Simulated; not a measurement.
# Formation energy of H_i in MgO

An H interstitial, placed behind an O atom, on its antibonding side (H_i) in MgO (Fm3̄m), in a supercell of 54 atoms. The total energies were computed with r²SCAN. Formation energies are given with chemical potentials of the pure elements. The solid line is the lowest formation energy, dotted lines continue each charge state, and the slope is the charge.

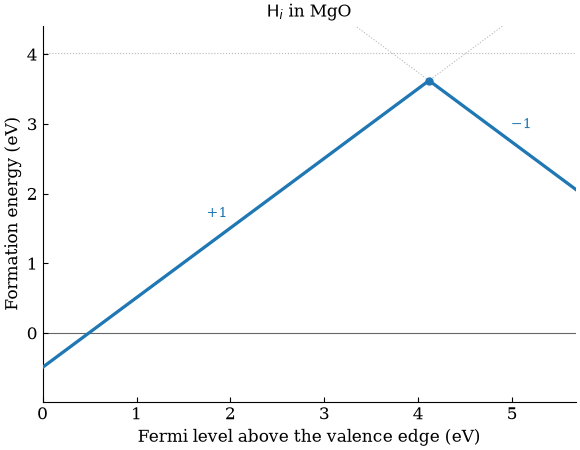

From the valence edge to the conduction edge the lowest charge state goes +1 → −1. The transition level is ε(+1/−1) = 4.11 eV, counted from the valence edge. 0 is never the lowest state: the defect goes from +1 straight to −1, which is called negative-U behaviour. The formation energy is negative below about 0.5 eV; the crystal would take up the defect until the Fermi level leaves that range.

| charge state | formation energy at the valence edge (eV) | at the conduction edge (eV) |
| --- | --- | --- |
| +1 | −0.49 | 5.18 |
| 0 | 4.02 | 4.02 |
| −1 | 7.74 | 2.06 |

Charge states from +1 to −1 were run. Only this site was run; in some charge states another one may be lower. Charged states carry corrections for the periodic images and the potential's zero, of up to 0.31 eV. The gap is 5.68 eV in r²SCAN, as a rule still less than the measured one. H is taken from the pure element. If one of its compounds is more stable under these conditions, the defect costs more, by the same amount in every charge state.

Wall times in the study that this comes from, which may hold more runs than are used here, all on 4 threads of Intel Xeon 6975P-C (Granite Rapids), shared host:

| run | level | formula | atoms | charge | k-mesh | cutoff | runs | wall time |
| --- | --- | --- | --- | --- | --- | --- | --- | --- |
| relaxation of atoms | r2SCAN | Mg27HO27 | 55 | -1 | 1×1×1 | 500 eV | 1 | 75 s |
| relaxation of atoms | r2SCAN, spin-polarised | Mg27HO27 | 55 | 0 | 1×1×1 | 500 eV | 1 | 2.2 min |
| relaxation of atoms | r2SCAN | Mg27HO27 | 55 | +1 | 1×1×1 | 500 eV | 1 | 41 s |
| SCF and bands | r2SCAN | MgO | 2 | 0 | 3×3×3 | 500 eV | 1 | 0.62 s |
| SCF, from a saved state | r2SCAN | Mg27HO27 | 55 | -1 | 2×2×2 | 500 eV | 1 | 27 s |
| SCF, from a saved state | r2SCAN, spin-polarised | Mg27HO27 | 55 | 0 | 2×2×2 | 500 eV | 2 | 60 to 64 s each |
| SCF and fields at the nuclei, from a saved state | r2SCAN, spin-polarised | Mg27HO27 | 55 | 0 | 2×2×2 | 500 eV | 1 | 60 s |
| SCF, from a saved state | r2SCAN | Mg27HO27 | 55 | +1 | 2×2×2 | 500 eV | 1 | 24 s |
| SCF and bands | r2SCAN | MgO | 2 | 0 | 6×6×6 | 500 eV | 1 | 0.78 s |
| place-levels (post-processing) | r2SCAN | Mg27HO27 | 55 | 0 | – | – | 1 | 0.23 s |

Each time is that of one step. Some steps read the files of earlier runs, which need not all be listed here.
